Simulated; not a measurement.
# Bands by layer and vacuum level of monolayer MgCl2

How far below the vacuum do the levels of monolayer MgCl2 lie, and where along the normal do they sit?

Calculated with an electronic-structure code; DFT, PBEsol, plane-wave PAW, default files, scalar-relativistic.

### Step 1. Set-up

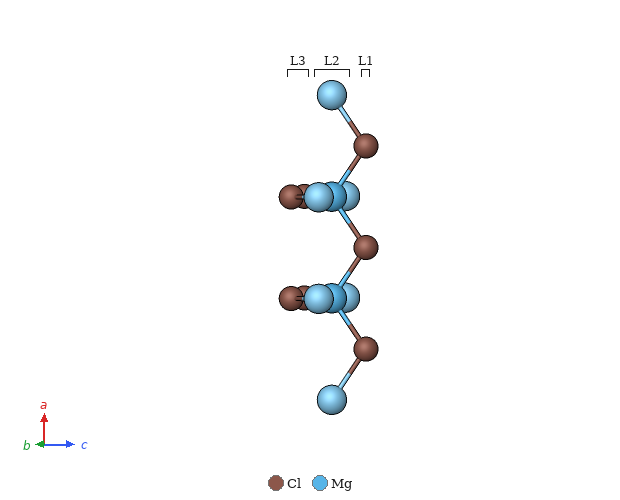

Start, viewed from the side, with the c axis across the page; chlorine brown, magnesium blue. 2×1×1 cells are drawn. Some periodic images of atoms are drawn too.

The cell holds 3 atoms: 2 Cl and 1 Mg. Its edges and angles: a = 3.933 Å, b = 3.933 Å, c = 17.662 Å, α = 90.0°, β = 90.0°, γ = 90.0°. It derives from MgCl2. How the cell was made: sheets cut from a layered crystal; 1 sheet; fields of 0 to 0.4 V/Å follow. Regions: L1, 1 atom (1 Cl); L2, 1 atom (1 Mg); L3, 1 atom (1 Cl). Vacuum lies along c.

### Step 2. Relaxation

The cut or typed positions aren't at rest, and spectra shift with geometry, so the relaxation comes first. A dispersion term is on.

Input file input.yaml:

```yaml
crystal:
  lattice:
    - [3.933483, 0.0, 0.0]
    - [0.0, 3.933483, 0.0]
    - [0.0, 0.0, 17.6619429046]
  atoms:
    - { symbol: Cl, position: [0.0, 0.5, 0.575358156] }
    - { symbol: Mg, position: [0.5, 0.5, 0.5] }
    - { symbol: Cl, position: [0.5, 0.0, 0.424641844] }
kpoints:
  mp_grid: { grid: [6, 6, 1] }
scf:
  occupations: { method: fermi_dirac, width: 0.02 }
  n_extra_bands: 8
hamiltonian:
  xc: pbesol
  pseudopotentials: { kind: paw }
  dispersion: d3bj
output:
  forces: true
  write_potential: true
  volumetric_format: []
relax:
  f_tol: 0.03
  max_steps: 45
```

The run is started by

```sh
dft run input.yaml --threads 4 --pin off --max-ram 11264MiB --backend cpu --events-out ev --progress --plain --runs-dir out
```

Numbers of over 12 decimals in the logs are rounded to 6 here.

The program printed:

```text
scf.n_extra_bands = 8 over 12 filled bands (N_el = 24.0): the run solves 20 bands
Engine: dft, aarch64-unknown-linux-gnu
Pseudopotentials: kind: paw
Pseudopotential: Cl, paw, valence charge 7, recommended cutoff 420 eV (normal), Cl.paw
Pseudopotential: Mg, paw, valence charge 10, recommended cutoff 420 eV (normal), Mg.paw
Functional definition: PBEsol
  exchange = pbesol_x
  correlation = pbesol_c
Crystal: 3 atoms, lattice volume = 273.271 Å³
Basis set: ecut = 420 eV, 5379 PW (Γ), exchange–correlation on 54×54×240 points (8 copies of the dense FFT grid, shifted against one another)
Bands: 20, of which v1, the nominal top of the filled ones, is band 12 counted from 1 (11 counted from 0)
Symmetry: 8 space group operations
Space group: P-4m2 (ITA 115), of the structure as read, at distance tolerance 6.5e-5 Å
k-points: 10 of 36
Non-local potential: Cl, projectors of the file, l = 0: 2, l = 1: 2, l = 2: 2
Non-local potential: Mg, projectors of the file, l = 0: 3, l = 1: 2, l = 2: 1
PAW form: soft (Blöchl's): semilocal exchange-correlation on the pseudo side does not see the compensation charge
PAW frozen core: Cl, regenerated for the run's functional, and the local potential with it (the file was generated under x = pbe(κ = 0.804, μ = 0.219515), c = pbe(β = 0.066725))
PAW frozen core: Mg, regenerated for the run's functional, and the local potential with it (the file was generated under x = pbe(κ = 0.804, μ = 0.219515), c = pbe(β = 0.066725))
PAW one-centre angular grid: Cl, 110 points (default); XC on 64 Gauss nodes
PAW one-centre angular grid: Mg, 110 points (default); XC on 64 Gauss nodes
Initial density: superposition of atomic densities (neutral atoms: chi_scale 0, normalization atom), corrected by the library's trained network
Initial wavefunctions: pseudopotential atomic-orbital guess
Functional: x = pbesol(κ = 0.804, μ = 0.123457), c = pbesol(β = 0.046)
SCF iter   1: F=—  HF=-4039.144046 eV  |F-HF|=—  |Δ(HF+E_count)|=         —  Δρ=1.47e-3  dr2=8.40e-3  ethr=1.77e-3  ⟨swp⟩=8.2  Hψ=1288  notcnv=0  defer=2
preconditioner: auto → Resta (q_TF=auto, 1.819 Å⁻¹)  ε∞=1.5  [insulator: Δε(μ)=5.160 eV  Ē_g=12.967 eV  σ=0.020 eV  W_gap=1.00  n_scr=30 (ndim 8)  ℏωp=9.0 eV  f_vac=0.676  D(μ)=0.00/eV (n_scr^D=0)  ε∞_Penn≈1.5  vacuum switching on, ρ_ref=1.2e-2 e/Å³]
SCF iter   2: F=—  HF=-4039.143607 eV  |F-HF|=—  |Δ(HF+E_count)|=   4.39e-4  Δρ=5.08e-4  dr2=8.19e-4  ethr=3.50e-5  ⟨swp⟩=2.8  Hψ=411  notcnv=0  defer=31
SCF iter   3: F=—  HF=-4039.144289 eV  |F-HF|=—  |Δ(HF+E_count)|=   6.82e-4  Δρ=1.73e-4  dr2=8.33e-5  ethr=3.41e-6  ⟨swp⟩=3.1  Hψ=316  notcnv=0  defer=31
SCF iter   4: F=—  HF=-4039.144432 eV  |F-HF|=—  |Δ(HF+E_count)|=   1.43e-4  Δρ=5.63e-5  dr2=1.14e-5  ethr=9.38e-8  ⟨swp⟩=9.0  Hψ=1421  notcnv=0
iter 5 did not close the SCF: its close was put off for the readings that it lacked (scf_convergence_deferred on its scf_iter line)
SCF iter   5: F=-4039.144466 eV  HF=-4039.144466 eV  |F-HF|=3.52e-7  |Δ(HF+E_count)|=   3.34e-5  Δρ=8.85e-6  dr2=2.43e-7  ethr=4.76e-8  ⟨swp⟩=2.6  Hψ=288  notcnv=0  defer=31
SCF iter   6: F=-4039.144466 eV  HF=-4039.144466 eV  |F-HF|=2.43e-8  |Δ(HF+E_count)|=   4.21e-7  Δρ=2.36e-6  dr2=1.09e-8  ethr=1.01e-9  ⟨swp⟩=7.0  Hψ=1118  notcnv=0
SCF 1 converged in 6 iterations: F = -4039.144466 eV  dr2 = 1.09e-8
  greatest PAW one-centre occupation: 1.000 electrons in one spin orbital (limit 2), on the Mg atom at site 1 (counted from 0), in its partial waves of l = 0
relax step   1: F+E_penalty+E_count = -4039.14446635 eV  Δ(F+E_penalty+E_count) = +0.000e0 eV  max|allowed force component| = 1.305e-1 eV/Å  Δτ_max = 0.0000 Å  (6 SCF iters, dr2 threshold 2.25e-5 eV, accepted)
Initial density: handed on by an earlier stage of this run
Initial wavefunctions: those handed on with the density
iter 1 solved again at ethr=3.66e-6 eV; its pass at ethr=3.10e-3 eV (dr2=8.78e-4 eV) is discarded
SCF iter   1: F=—  HF=-4039.147762 eV  |F-HF|=—  |Δ(HF+E_count)|=         —  Δρ=3.91e-4  dr2=9.71e-4  ethr=3.66e-6  ⟨swp⟩=2.4  Hψ=763  notcnv=0  defer=31
preconditioner: auto → Resta (q_TF=auto, 1.819 Å⁻¹)  ε∞=1.5  [insulator: Δε(μ)=5.242 eV  Ē_g=13.015 eV  σ=0.020 eV  W_gap=1.00  n_scr=30 (ndim 8)  ℏωp=9.0 eV  f_vac=0.681  D(μ)=0.00/eV (n_scr^D=0)  ε∞_Penn≈1.5  vacuum switching on, ρ_ref=1.2e-2 e/Å³]
SCF iter   2: F=—  HF=-4039.147461 eV  |F-HF|=—  |Δ(HF+E_count)|=   3.01e-4  Δρ=1.78e-4  dr2=5.45e-5  ethr=3.66e-6  ⟨swp⟩=2.0  Hψ=244  notcnv=0  defer=31
SCF iter   3: F=—  HF=-4039.147451 eV  |F-HF|=—  |Δ(HF+E_count)|=   9.87e-6  Δρ=7.15e-5  dr2=9.92e-6  ethr=2.27e-7  ⟨swp⟩=2.3  Hψ=253  notcnv=0  defer=31
SCF iter   4: F=-4039.147451 eV  HF=-4039.147451 eV  |F-HF|=7.21e-8  |Δ(HF+E_count)|=   5.79e-7  Δρ=8.75e-6  dr2=1.29e-7  ethr=4.44e-9  ⟨swp⟩=8.3  Hψ=1209  notcnv=0
SCF 2 converged in 4 iterations: F = -4039.147451 eV  dr2 = 1.29e-7
relax step   2: F+E_penalty+E_count = -4039.14745063 eV  Δ(F+E_penalty+E_count) = -2.984e-3 eV  max|allowed force component| = 4.571e-2 eV/Å  Δτ_max = 0.0169 Å  (4 SCF iters, dr2 threshold 1.06e-6 eV, accepted)
SCF iter   1: F=—  HF=-4039.147900 eV  |F-HF|=—  |Δ(HF+E_count)|=         —  Δρ=2.09e-4  dr2=2.67e-4  ethr=1.15e-5  ⟨swp⟩=3.2  Hψ=518  notcnv=0  defer=31
preconditioner: auto → Resta (q_TF=auto, 1.819 Å⁻¹)  ε∞=1.5  [insulator: Δε(μ)=5.271 eV  Ē_g=13.029 eV  σ=0.020 eV  W_gap=1.00  n_scr=30 (ndim 8)  ℏωp=9.0 eV  f_vac=0.682  D(μ)=0.00/eV (n_scr^D=0)  ε∞_Penn≈1.5  vacuum switching on, ρ_ref=1.2e-2 e/Å³]
SCF iter   2: F=—  HF=-4039.147820 eV  |F-HF|=—  |Δ(HF+E_count)|=   8.05e-5  Δρ=9.52e-5  dr2=1.59e-5  ethr=1.11e-6  ⟨swp⟩=2.1  Hψ=325  notcnv=0  defer=31
SCF iter   3: F=—  HF=-4039.147866 eV  |F-HF|=—  |Δ(HF+E_count)|=   4.62e-5  Δρ=3.69e-5  dr2=2.76e-6  ethr=6.63e-8  ⟨swp⟩=2.6  Hψ=240  notcnv=0  defer=31
SCF iter   4: F=-4039.147866 eV  HF=-4039.147866 eV  |F-HF|=2.13e-8  |Δ(HF+E_count)|=   7.08e-9  Δρ=5.07e-6  dr2=4.91e-8  ethr=4.17e-10  ⟨swp⟩=7.9  Hψ=1144  notcnv=0
SCF 3 converged in 4 iterations: F = -4039.147866 eV  dr2 = 4.91e-8
relax step   3: F+E_penalty+E_count = -4039.14786622 eV  Δ(F+E_penalty+E_count) = -4.156e-4 eV  max|allowed force component| = 2.522e-4 eV/Å  Δτ_max = 0.0090 Å  (4 SCF iters, accepted)
NSCF: frozen V_eff on 10 k-points
the band table was solved once a step of the walk had ended and its energy, with any forces and stress, was formed, with the checks that follow a solve (1754 applications of the Hamiltonian). They found nothing against the state; the energy, forces and stress were not computed again (output.eigenvalues in the input reference)
WARN: The output density's exchange-correlation potential varies sharply where the density is thin. Do not read a vacuum level from v_tot or v_xc, or from such a field of the output density. On a cell that repeats whose density bears no net charge and no dipole along the vacuum's axis use v_es (v_loc + v_h of the components); under efield.dipole_correction with no amplitude use v_es + v_field, which holds any externa [...]
SCF converged after 4 iterations
Free energy (F): -4039.147866 eV
Harris-Foulkes:  -4039.147866 eV  (|F-HF|=2.13e-8)
Internal energy: -4039.147866 eV  (E = F + TS)
E sigma→0 (E₀):  -4039.147866 eV
Fermi energy:    -2.909727 eV
--- Per-component energies (eV) ---
  E_band       = -583.402250
  E_kinetic    = 397.891700
  E_local      = -8432.000746  (includes V_loc(G=0)·N_el)
  E_nonlocal   = 153.807651
  E_hartree    = 3799.020634
  E_xc         = -240.354998
  E_vxc        = -279.506527  (∫ρ·V_xc dr)
  E_paw        = -1565.047028  (= ΣΔE_a)
  E_vpaw       = -21.638859  (= ΣTr[D̂ρ^β])
  E_aug_tail   = 0.000182  (compensation charges beyond the density's cutoff)
  E_ewald      = 1847.590339
  E_disp       = -0.271327  (pairwise vdW)
  E_core_change = 0.215726  (= ΣΔE_core)
  E_smearing   = -0.000000  (= −TS)
  E_closure    = 0.000000  (closes the sum)
  Σ components = -4039.147866   (vs F -4039.147866, Δ=0.00e0)
--- Forces (eV/Å), atoms counted from 1 ---
  atom   1  Cl     0.00000000     0.00000000    -0.00025217
  atom   2  Mg     0.00000000     0.00000000     0.00000000
  atom   3  Cl     0.00000000     0.00000000     0.00025217
  max |Σ_I F_I| component: 3.64e-27 eV/Å
--- Band table (eV; the first three rows and the last of 10) ---
  k-point 0: bands = [... 8 lower, -6.8581, -6.1936, -5.6372, -5.6372, -0.2859, 0.8650, 2.3213, 2.3296, ... 4 higher]
  k-point 1: bands = [... 8 lower, -6.8208, -6.2152, -5.7925, -5.6177, 0.1948, 1.2778, 2.5292, 2.5877, ... 4 higher]
  k-point 2: bands = [... 8 lower, -6.7433, -6.3712, -5.9252, -5.5794, 0.9824, 2.1944, 3.0235, 3.2590, ... 4 higher]
  k-point 9: bands = [... 8 lower, -6.8607, -6.4678, -6.4678, -5.9845, 1.4814, 1.4814, 2.8819, 4.0697, ... 4 higher]
--- Relaxed structure (3 steps of the walk, 3 accepted, 0 SCFs on fresh bases) ---
  F+E_penalty+E_count = -4039.14786622 eV   max|allowed force component| = 2.522e-4 eV/Å
  atoms:
    - { symbol: Cl, position: [0, 0.5, 0.573891] }
    - { symbol: Mg, position: [0.5, 0.5, 0.500000] }
    - { symbol: Cl, position: [0.5, 0.0, 0.426109] }
```

The job ended after 2.9 s (4 threads of Arm Neoverse V2, shared host; peak memory 0.46 GiB; 10 s of CPU time).

Step by step:

| step | energy less that of the first step (eV) | largest force component (eV/Å) |
| --- | --- | --- |
| 1 | 0.0000 | 0.1305 |
| 2 | -0.0030 | 0.0457 |
| 3 | -0.0034 | 0.0003 |

Forces are held to the 8 operations that the run works with; a distortion that breaks them can't arise in this run.

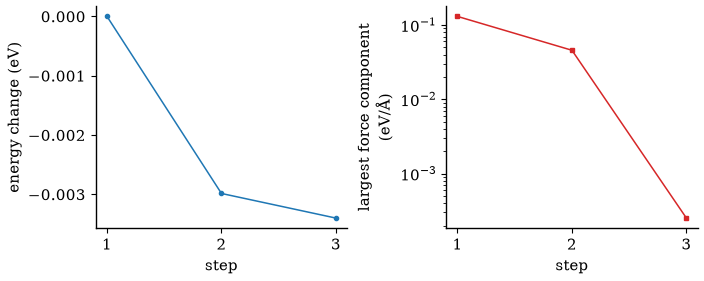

Energy and largest force along the relaxation.

The atoms that moved most (Å):

| atom | dx | dy | dz | length |
| --- | --- | --- | --- | --- |
| Cl1 | 0.000 | 0.000 | -0.026 | 0.026 |
| Cl3 | 0.000 | 0.000 | 0.026 | 0.026 |

Final coordinates:

```xyz
3
Lattice="3.9335 0.0000 0.0000 0.0000 3.9335 0.0000 0.0000 0.0000 17.6619" Properties=species:S:1:pos:R:3
Cl    0.0000    1.9667   10.1360
Mg    1.9667    1.9667    8.8310
Cl    1.9667    0.0000    7.5259
```

This step gave:

* free energy: -4039.1479 eV
* Fermi energy: -2.910 eV
* symmetry operations: 8
* gap on the k-mesh: 5.275 eV
* ionisation potential, upper face: 8.046 eV
* upper vacuum level less the lowest empty level (Kohn–Sham affinity): 2.771 eV
* ionisation potential, lower face: 8.046 eV

The relaxation ends 1.1 meV an atom lower, with a largest force component of 2.5e-4 eV/Å.

(Part 1 of 4 ends here.)

[Logs are printed without paths, hosts, clocks, repeated set-up lines and the standing remarks that a program may print on its own settings, such as how far it seeks lower states.]

[Hosts, paths, dates, database ids (printed as entryN), source tags and the programs' standing remarks are cut or masked in the printed files.]

[Maps of the electrostatic potential energy from the program leave out the sawtooth potential of an applied field or a dipole correction, so their vacuum need not be flat; work functions include it.]
